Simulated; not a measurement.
# TlBi2 (P6/mmm): coupling and resistivity by level of theory

Wanted: the spread of λ and resistivity of TlBi2 (P6/mmm) over levels of theory. The first relaxation steps of the session are not shown, so no cell shown is the starting entry, unless a step says so.

Method: DFT PBEsol, scalar-relativistic, plane waves, PAW, in the first sound run; inputs show where later runs differ.

Experimental background.

“Superconductivity in TlBi2 with a large Kadowaki-Woods ratio” (2022, arxiv:2204.04863) reports for TlBi2, by relaxation calorimetry (polycrystal, superconductivity suppressed by 2 T field): Sommerfeld coefficient γ (normal-state electronic specific heat coefficient, at 2 T, fit below …) 8.63 mJ/(mol K²).

## Step 1: The cell after earlier relaxation steps

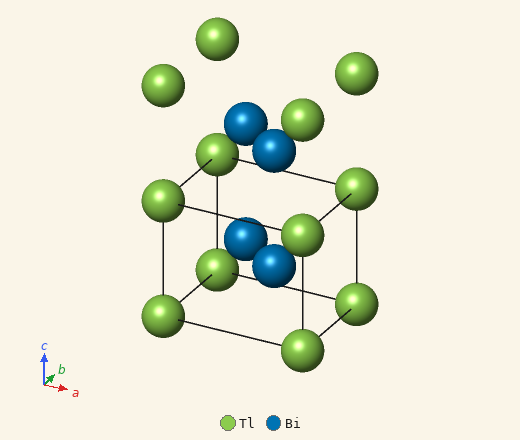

Start, viewed slightly off an axis; thallium green, bismuth blue. 1×1×2 cells are drawn. Some periodic images of atoms are drawn too.

## Step 2: Tight relaxation

Residual forces and stress shift phonon frequencies, so the cell is relaxed again, with tight thresholds and the mesh and smearing of this input. Earlier relaxation steps are not shown.

input.yaml

```yaml
crystal:
  lattice:
    - [5.6219568727, 0.0, 0.0]
    - [-2.8109784363, 4.8687574707, 0.0]
    - [0.0, 0.0, 3.347698077]
  atoms:
    - { symbol: Tl, position: [0.0, 0.0, 0.0] }
    - { symbol: Bi, position: [0.6666666667, 0.3333333333, 0.5] }
    - { symbol: Bi, position: [0.3333333333, 0.6666666667, 0.5] }
kpoints:
  mp_grid: { grid: [6, 6, 8] }
hamiltonian:
  xc: pbesol
scf:
  occupations: { method: methfessel_paxton, width: 0.2 }
output:
  forces: true
  stress: true
  eigenvalues: true
relax:
  adjacent_minimum: "off"
  f_tol: 0.001
  max_steps: 60
  cell: { stress_tol: 0.01 }
```

On the command line:

```sh
$ dft run input.yaml --threads 8 --pin off --max-ram 16384MiB --backend cpu --events-out ev --progress --plain --runs-dir out
```

Numbers of over 12 decimals in the logs are rounded to 6 here.

The log of the run:

```text
[the first part of the log is left out]
  E_paw        = -31035.547469  (= ΣΔE_a)
  E_vpaw       = -846.681744  (= ΣTr[D̂ρ^β])
  E_aug_tail   = -0.000880  (compensation charges beyond the density's cutoff)
  E_ewald      = -4099.219869
  E_core_change = 0.217769  (= ΣΔE_core)
  E_smearing   = -0.001969  (= −TS)
  E_closure    = 0.000000  (closes the sum)
  Σ components = -35779.763959   (vs F -35779.763959, Δ=0.00e0)
--- Forces (eV/Å), atoms counted from 1 ---
  atom   1  Tl    -0.00000000     0.00000000     0.00000000
  atom   2  Bi    -0.00000000     0.00000000     0.00000000
  atom   3  Bi     0.00000000    -0.00000000     0.00000000
  max |Σ_I F_I| component: 5.55e-17 eV/Å
--- Stress (GPa, compression-positive) ---
        0.000698       0.000000       0.000000
        0.000000       0.000698      -0.000000
        0.000000      -0.000000       0.000971
  P = ⅓ Tr σ = 0.0008 GPa (0.008 kbar)
--- Band table (eV; the first three rows and the last of 35) ---
  k-point 0: bands = ["-11.9363", "-11.8399", "-11.8399", "-11.8226", "-11.7553", "-11.7553", "-11.7454", "-11.7454", "-11.6968", "-11.6968", "-2.0281", "-0.6927", "-0.3858", "-0.3858", "-0.2131", "-0.2131", "1.1737", "5.0290", "7.7782", "7.7782", "9.0611", "9.0611", "13.3668", "16.7475", "17.7215", "17.9126"]
  k-point 1: bands = ["-11.9054", "-11.8388", "-11.8388", "-11.7888", "-11.7669", "-11.7669", "-11.7445", "-11.7445", "-11.7064", "-11.7064", "-1.8449", "-0.5980", "-0.3762", "-0.3762", "-0.2559", "-0.2559", "1.3426", "5.1465", "7.9477", "7.9477", "9.3208", "9.3208", "11.6568", "14.9715", "17.7191", "17.7191"]
  k-point 2: bands = ["-11.8362", "-11.8362", "-11.8307", "-11.7948", "-11.7948", "-11.7424", "-11.7424", "-11.7292", "-11.7292", "-11.7069", "-1.3273", "-0.3693", "-0.3561", "-0.3561", "-0.3533", "-0.3533", "1.8197", "5.3929", "8.4107", "8.4107", "9.4148", "10.0732", "10.0732", "12.2563", "14.9758", "16.5283"]
  k-point 34: bands = ["-11.9026", "-11.8438", "-11.8159", "-11.8159", "-11.7988", "-11.7988", "-11.7537", "-11.6634", "-11.6254", "-11.6254", "-0.5931", "-0.5931", "-0.3257", "-0.3257", "-0.0732", "1.1645", "1.1645", "6.3001", "7.2208", "7.2455", "7.2455", "11.6763", "11.6763", "12.3736", "14.3099", "14.3099"]
--- Relaxed structure (3 steps of the walk, 3 accepted, 1 SCFs on fresh bases) ---
  F+E_penalty+E_count = -35779.76395881 eV   max|allowed force component| = 1.234e-16 eV/Å   (the final SCF, on the basis selected at the relaxed cell)
  cell:  # Å, volume = 91.6693 Å³
    - [5.625686, -2.888665998996227e-11, 0.0]
    - [-2.812843, 4.871987, 0.0]
    - [0.0, 0.0, 3.344583]
  atoms:
    - { symbol: Tl, position: [0, 0, 0.0] }
    - { symbol: Bi, position: [0.666667, 0.333333, 0.500000] }
    - { symbol: Bi, position: [0.333333, 0.666667, 0.500000] }
```

Elapsed: 4.8 s, on 8 threads of Arm Neoverse N1, shared host; peak memory 0.52 GiB; 32 s of CPU time.

Little changed from the start: no atom moved by 0.005 Å and no cell edge by 0.1 %.

Numbers from this step:

| Property | Result |
| --- | --- |
| pressure | 7.89e-4 GPa |
| volume per atom | 30.56 Å³ |
| metallic on mesh | yes |
| gap on the k-mesh | 0 eV |

The largest force is now zero by symmetry and the largest stress component 9.7e-4 GPa.

## Step 3: Relaxing tightly for phonons (LDA, PAW)

The cell is relaxed at this level, with tight thresholds.

This step: DFT LDA, scalar-relativistic, plane waves, PAW.

input.yaml: that of step 2 with these lines changed.

```diff
@@ -12,3 +12,3 @@
 hamiltonian:
-  xc: pbesol
+  xc: lda
 scf:
```

Total energies of two functionals don't compare.

The log of the run:

```text
[the first part of the log is left out]
  E_paw        = -30572.719409  (= ΣΔE_a)
  E_vpaw       = -851.464081  (= ΣTr[D̂ρ^β])
  E_aug_tail   = -0.001018  (compensation charges beyond the density's cutoff)
  E_ewald      = -4141.078902
  E_core_change = -0.151331  (= ΣΔE_core)
  E_smearing   = -0.001195  (= −TS)
  E_closure    = -0.000000  (closes the sum)
  Σ components = -35318.368708   (vs F -35318.368708, Δ=0.00e0)
[...]
--- Stress (GPa, compression-positive) ---
       -0.005820       0.000000       0.000000
       -0.000000      -0.005820       0.000000
        0.000000       0.000000       0.007239
  P = ⅓ Tr σ = -0.0015 GPa (-0.015 kbar)
--- Band table (eV; the first three rows and the last of 35) ---
[...]
--- Relaxed structure (4 steps of the walk, 4 accepted, 1 SCFs on fresh bases) ---
[...]
cell:  # Å, volume = 88.9174 Å³
    - [5.568650, -2.8593789605134286e-11, 0.0]
    - [-2.784325, 4.822592, 0.0]
    - [0.0, 0.0, 3.310976]
  atoms:
    - { symbol: Tl, position: [0, 0, 0.0] }
    - { symbol: Bi, position: [0.666667, 0.333333, 0.500000] }
    - { symbol: Bi, position: [0.333333, 0.666667, 0.500000] }
```

It took 5.8 s on 8 threads; peak memory 0.5 GiB; 39 s of CPU time.

The steps of the relaxation:

```csv
step,energy less that of the first step (eV),largest force component (eV/Å),pressure (GPa),volume (Å³)
1,0.0000,0.0000,-1.46,91.63
2,-0.0124,0.0000,0.44,88.18
3,-0.0133,0.0000,-0.03,88.96
4,-0.0133,0.0000,0.00,88.92
5,-0.0128,0.0000,0.00,88.92
```

The log counts 1 steps on a newly chosen plane-wave basis, not all of them marked here; energy and pressure can jump at such steps.

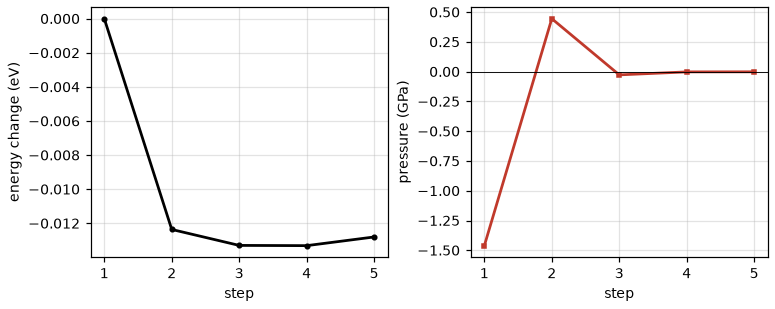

Energy and pressure along the relaxation.

| conventional cell, symmetrised | before | after | change |
| --- | --- | --- | --- |
| a (Å) | 5.622 | 5.569 | -0.9 % |
| b (Å) | 5.622 | 5.569 | -0.9 % |
| c (Å) | 3.348 | 3.311 | -1.1 % |
| volume (Å³/atom) | 30.54 | 29.64 | -3.0 % |

Final coordinates:

```xyz
3
Lattice="5.5686 0.0000 0.0000 -2.7843 4.8226 0.0000 0.0000 0.0000 3.3110" Properties=species:S:1:pos:R:3 pbc="T T T"
Tl    0.0000    0.0000    0.0000
Bi    2.7843    1.6075    1.6555
Bi    0.0000    3.2151    1.6555
```

This step gave:

```
pressure        : -0.001467 GPa
volume per atom : 29.64 Å³
```

The largest force is now zero by symmetry and the largest stress component 0.0072 GPa, small enough for phonons.

## Step 4: Electron–phonon run: LDA at its own relaxed cell

The functional sets the lattice constant, the bands and the force constants.

input.yaml

```yaml
crystal:
  lattice:
    - [5.568649918, 0.0, 0.0]
    - [-2.784324959, 4.8225922938, 0.0]
    - [0.0, 0.0, 3.310976288]
  atoms:
    - { symbol: Tl, position: [0.0, 0.0, 0.0] }
    - { symbol: Bi, position: [0.6666666667, 0.3333333333, 0.5] }
    - { symbol: Bi, position: [0.3333333333, 0.6666666667, 0.5] }
kpoints:
  mp_grid: { grid: [6, 6, 6] }
hamiltonian:
  xc: lda
scf:
  occupations: { method: methfessel_paxton, width: 0.2 }
output:
  eigenvalues: true
phonons:
  method: dfpt
  qmesh: [3, 3, 2]
  temperatures: { t_max: 1000, t_step: 50 }
  qpath:
    path:
      - [[0.0, 0.0, 0.0], [0.5, 0.0, 0.0], [0.33333333, 0.33333333, 0.0], [0.0, 0.0, 0.0], [0.0, 0.0, 0.5], [0.5, 0.0, 0.5], [0.33333333, 0.33333333, 0.5], [0.0, 0.0, 0.5]]
      - [[0.5, 0.0, 0.5], [0.5, 0.0, 0.0]]
      - [[0.33333333, 0.33333333, 0.5], [0.33333333, 0.33333333, 0.0]]
    npoints: 10
  electrical_resistivity:
    mesh: [8, 8, 12]
    temperatures: [20.0, 50.0, 80.0, 100.0, 150.0, 200.0, 273.0, 300.0, 400.0, 500.0, 600.0, 800.0]
  superconductivity: { mesh: [8, 8, 12], eliashberg_equations: false }
```

The log of the run:

```text
[...]
Crystal: 3 atoms, lattice volume = 88.917 Å³
Basis set: ecut = 420 eV, 1703 PW (Γ), exchange–correlation on 80×80×48 points (8 copies of the dense FFT grid, shifted against one another)
Bands: 26, of which v1, the nominal top of the filled ones, is band 22 counted from 1 (21 counted from 0)
Symmetry: 24 space group operations
k-points: 28 of 216
[...]
SCF iter   1: F=—  HF=-35318.346081 eV  |F-HF|=—  |Δ(HF+E_count)|=         —  Δρ=4.39e-3  dr2=1.67e-2  ethr=1.77e-3  ⟨swp⟩=5.9  Hψ=3305  notcnv=0
[...]
SCF iter   9: F=-35318.339642 eV  HF=-35318.339642 eV  |F-HF|=0.00e0  |Δ(HF+E_count)|=  3.64e-11  S|Δr|=    0.00e0  Δρ=1.04e-7  dr2=9.49e-12  ethr=1.00e-12  ⟨swp⟩=5.7  Hψ=4405  notcnv=0
SCF 1 converged in 9 iterations: F = -35318.339642 eV  dr2 = 9.49e-12
[...]
phonons: the bands overlap, so this run is a metal and interpolates without the dipole-dipole term. If the crystal is really an insulator or semiconductor, its LO-TO splitting is missing
NSCF: frozen V_eff on 28 k-points
[...]
DFPT response loops at q = (0, 0, 0) (fractional): preconditioner auto → Kerker (q_TF=auto, 2.417 Å⁻¹) (partly filled bands, converged f_vac=0.000); β = 1.00, the filter's whole step (`scf.mixing.beta` (0.50) is not read by the response loops under this deck's `scf.mixing.preconditioner`; to damp them name `kerker` or `kerker_dos`, under which they read `scf.mixing.beta`, and type it under 1.00, their step now; both keys bind the ground state too); Broyden in place of MSR1
[...]
SCF iter   1: F=—  HF=-35318.346081 eV  |F-HF|=—  |Δ(HF+E_count)|=         —  Δρ=4.39e-3  dr2=1.67e-2  ethr=1.77e-3  ⟨swp⟩=5.9  Hψ=3305  notcnv=0
[...]
SCF iter   9: F=-35318.339642 eV  HF=-35318.339642 eV  |F-HF|=1.46e-11  |Δ(HF+E_count)|=  3.64e-11  S|Δr|=    0.00e0  Δρ=1.04e-7  dr2=9.48e-12  ethr=1.00e-12  ⟨swp⟩=2.0  Hψ=2575  notcnv=0
SCF 2 converged in 9 iterations: F = -35318.339642 eV  dr2 = 9.48e-12
[...]
SCF converged after 9 iterations
Stability not checked: this state was not tested for a lower state beside it, because cold or Methfessel-Paxton smearing, or corrected tetrahedra, fill the levels in a way that the test cannot read (fill_not_monotonic; see scf.lower_state_search)
Free energy (F): -35318.339642 eV
[...]
Internal energy: -35318.334539 eV  (E = F + TS)
E sigma→0 (E₀):  -35318.338366 eV
Entropy (-TS):   -0.005103 eV (-1.701 meV/atom)
Fermi energy:    11.555151 eV
[...]
--- Band table (eV; the first three rows and the last of 28) ---
  k-point 0: bands = [... 18 lower, 8.0097, 8.0097, 9.2691, 9.2691, 13.7046, 17.2363, 18.2331, 18.3656]
  k-point 1: bands = [... 18 lower, 8.3112, 8.3112, 9.7425, 9.7425, 11.1450, 14.4786, 17.4284, 17.8919]
  k-point 2: bands = [... 18 lower, 8.8666, 9.0504, 9.0504, 11.0413, 11.0794, 11.0794, 13.4119, 15.6537]
  k-point 27: bands = [... 18 lower, 7.3829, 7.4526, 7.4526, 12.0227, 12.0227, 12.6451, 14.6267, 14.6267]
--- Phonons (Γ-DFPT): 4 representative perturbations + reference (Σ response iterations 16) ---
  ASR residual: 7.901e-5 → 0.000e0 eV/Å²; symmetrization residual: 4.159e-7 eV/Å²
  ASR residual per site (eV/Å²): 3.84e-5 7.90e-5 7.90e-5
  Γ frequencies (cm⁻¹): 0.00 0.00 0.00 24.25 33.25 58.60 58.60 96.69 96.69
--- Phonons (arbitrary-q DFPT): 6 irreducible q on the 3×3×2 mesh ---
  q = [0.0000, 0.0000, 0.0000] (star 1, of the zone-centre solve; hermiticity 2.07e-7, symmetrization 1.89e-12): -0.00 -0.00 0.00 24.25 33.25 58.60 58.60 96.69 96.69
  q = [0.0000, 0.0000, -0.5000] (star 1, 4 solved perturbations in 160 linear systems a pass and spin channel, the states on 52 of 216 k-point pairs; hermiticity 1.70e-11, symmetrization 4.61e-12): 36.74 36.74 38.63 38.63 60.44 70.87 71.93 77.70 77.70
  q = [0.0000, 0.3333, 0.0000] (star 6, 6 solved perturbations on 84 of 216 k-point pairs; hermiticity 2.00e-7, symmetrization 2.89e-12): 18.86 20.58 30.58 35.27 40.94 45.79 50.71 71.80 73.35
[...]
sum rule: each row above includes the acoustic sum rule's correction from the zone centre's row sums; it moved no ω² by more than (0.32 cm⁻¹)²
  mesh force constants: q→R imaginary residual 0.00e0; ASR residual 7.901e-5 → 0.000e0 eV/Å²; symmetrization residual 1.776e-15 eV/Å²
  interpolated dispersion: 93 rows × 9 modes
  density of states and harmonic sums: on the 15×15×20 q-mesh, interpolated from the force constants of a 3×3×2 supercell (no non-analytic term)
  largest difference from the sums on the solved wave vectors: F 3.58e-2 eV, S 5.01e-5 and C_V 1.43e-5 eV/K
  zero-point energy: 0.028492 eV/cell   skipped modes (ω ≤ 0): 3   left out of the sums: 7.41e-5 of the cell's modes: C_V's classical limit lies that fraction below 3 k_B per atom; for a crystal, a wire or a layer, F and S can be off by more, and a phonons.interpolated_qmesh denser along its periods is the remedy for the sampling
--- Electrical resistivity: potentials and phonons of a 3×3×2 supercell ---
  scattering by harmonic phonons alone, with no dipole-dipole term; scattering by other electrons, impurities, surfaces and spin disorder is left out, and so is spin–orbit coupling
  the resistivity is that of a variational response, whose dependence on the energy is improved iteratively
  at the Fermi level of each mesh (of a tensor a third of its trace):
           mesh   spin    states/(eV spin)  plasma energy (eV)         λ      λ_tr    ħω_log (meV)
         8×8×12                     0.7458              8.1471    1.1908    1.1799           5.132
          4×4×6                     0.9428              8.0279    1.4553    1.4588           5.047
  resistivity on the deck's mesh, µΩ·cm:
     T (K)       trace/3  mesh converged            xx            yy            zz    lowest order   relaxation time
     20.00     6.6491e-1              no     7.5738e-1     7.5738e-1     4.7997e-1       8.3184e-1         7.1250e-1
     50.00      3.2858e0              no      3.6533e0      3.6533e0      2.5507e0        3.5758e0          3.3875e0
     80.00      5.7769e0              no      6.4138e0      6.4138e0      4.5032e0        6.1286e0          5.9262e0
    100.00      7.3337e0              no      8.1398e0      8.1398e0      5.7214e0        7.7521e0          7.5165e0
    150.00      1.1139e1              no      1.2360e1      1.2360e1      8.6964e0        1.1701e1          1.1409e1
    200.00      1.4863e1              no      1.6494e1      1.6494e1      1.1599e1        1.5585e1          1.5221e1
    273.00      2.0238e1              no      2.2460e1      2.2460e1      1.5792e1        2.1212e1          2.0726e1
    300.00      2.2222e1              no      2.4660e1      2.4660e1      1.7347e1        2.3283e1          2.2758e1
    400.00      2.9487e1              no      3.2705e1      3.2705e1      2.3051e1        3.0905e1          3.0201e1
    500.00      3.6677e1              no      4.0652e1      4.0652e1      2.8726e1        3.8456e1          3.7568e1
    600.00      4.3785e1              no      4.8483e1      4.8483e1      3.4391e1        4.5946e1          4.4857e1
    800.00      5.7905e1              no      6.3959e1      6.3959e1      4.5796e1        6.0822e1          5.9332e1
  mean free path at 20 K (of a tensor a third of its trace): 179 nm by what each carries, 148 by the Fermi surface alone
  Hall coefficient in a weak field at 20 K (a third of the trace): 1.763e-11 m³/C (as a tensor it moves by 41.4 % between the two finest meshes); by each state's relaxation time: 2.010e-12 m³/C; by a constant relaxation time: -5.200e-11 m³/C
[...]
the resistivity times a path that all electrons share, by the Fermi surface of the deck's mesh alone (a third of the trace): 9.746e-16 Ω·m²
  not converged in the mesh (λ; λ_tr; the resistivity at 20 K by 26.01 %; the resistivity at 50 K by 39.82 %; the resistivity at 80 K by 45.19 %; the resistivity at 100 K by 46.36 %; the resistivity at 150 K by 48.31 %; the resistivity at 200 K by 46.75 %; the resistivity at 273 K by 45.79 %; the resistivity at 300 K by 45.40 %; the resistivity at 400 K by 44.22 %; the resistivity at 500 K by 42.67 %; the resistivity [...]
  vibrations of 18 cells: unjudged by the run; compare a larger repeat
  the changes of the potential over all sites missed a rigid shift's by 0.00 % (the site terms' by 0.03 %)
  between the force constants' wavevectors the phonons are obtained by Fourier interpolation alone: along a vector of fewer than three repeats the shortest translation of the supercell is 6.622 Å, and under 8.038 Å the phonon self-energy is left out by default: enlarge phonons.supercell (under dfpt, phonons.qmesh)
--- Superconductivity: potentials and phonons of a 3×3×2 supercell ---
  pairing by harmonic phonons, in the closed forms alone; spin fluctuations are left out, and so is spin–orbit coupling
           mesh         λ    ħω_log (meV)  μ* declared at (meV)
         8×8×12    1.1908           5.132                6.256
          4×4×6    1.4553           5.047                6.102
  λ by the species' shares of the modes' patterns: Tl 0.3314, Bi 0.8594
  transition temperature on the deck's mesh (K), isotropic and anisotropic, restricted to the Fermi surface (FSR) and over the full bandwidth (FBW), and the last with the density of states resolved in a narrower window:
        μ*   McMillan   Allen–Dynes      iso. FSR      iso. FBW    aniso. FSR    aniso. FBW  narrow window
      0.08      5.687         6.237             -             -             -             -              -
      0.10      5.281         5.744             -             -             -             -              -
      0.12      4.878         5.269             -             -             -             -              -
      0.13      4.679         5.037             -             -             -             -              -
      0.14      4.480         4.809             -             -             -             -              -
      0.16      4.088         4.364             -             -             -             -              -
      0.20      3.327         3.521             -             -             -             -              -
  not judged without the Eliashberg equations: between neighbouring meshes, the two finest first, λ moves by 22.22 %
  vibrations of 18 cells: unjudged by the run; compare a larger repeat
[...]
```

It took 3 min on 8 threads; peak memory 1.1 GiB; 22 min of CPU time.

Numbers from this step:

- zero point energy: 0.02849 eV/cell
- share of imaginary modes in the plain interpolation between solved wavevectors: 0
- highest frequency, solved or plainly interpolated: 96.7 cm⁻¹
- Debye temperature (second moment): 101 K
- resistivity at 300 K: 22.22 μΩ cm, mean of the axes
- coupling constant λ: 1.191
- density of states at the Fermi level: 0.7458 states/eV a spin and cell
- log mean phonon energy ħω_log: 5.132 meV
- transport coupling constant λ_tr: 1.141, 1.141, 1.259 (xx, yy, zz)
- Drude plasma energy: 7.508, 7.508, 9.294 eV (xx, yy, zz)
- resistivity times mean free path: 10.9, 10.9, 7.432 × 10⁻¹⁶ Ω m² (xx, yy, zz)
- second-moment phonon energy ħω₂: 6.256 meV

Solved on the 3×3×2 mesh alone; all other wavevectors are interpolated. Phonon branches along the path, in cm⁻¹:

```
    point  branch 1  branch 2  branch 3  branch 4  branch 5  branch 6  branch 7  branch 8  branch 9
        Γ         0         0         0        24        33        59        59        97        97
        M        23        26        30        33        36        41        55        70        72
        K        26        27        33        33        38        38        67        67        86
        Γ         0         0         0        24        33        59        59        97        97
        A        37        37        39        39        60        71        72        78        78
        L        25        33        40        57        60        64        65        82        86
        H        28        36        36        61        64        64        72        72        87
        A        37        37        39        39        60        71        72        78        78
jump to L        25        33        40        57        60        64        65        82        86
        M        23        26        30        33        36        41        55        70        72
jump to H        28        36        36        61        64        64        72        72        87
        K        26        27        33        33        38        38        67        67        86
```

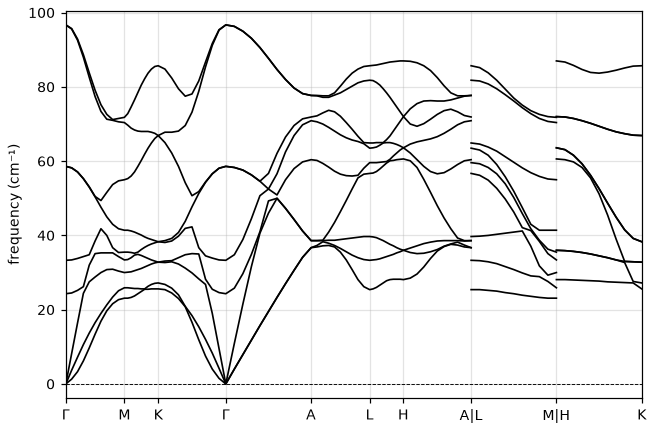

Phonon branches along the path.

[end of part 1 of 5]

[Logs are printed without paths, hosts, clocks, repeated set-up lines and the standing remarks that a program may print on its own settings, such as how far it seeks lower states.]

[Hosts, paths, dates, database ids (printed as entryN), source tags and the programs' standing remarks are cut or masked in the printed files.]
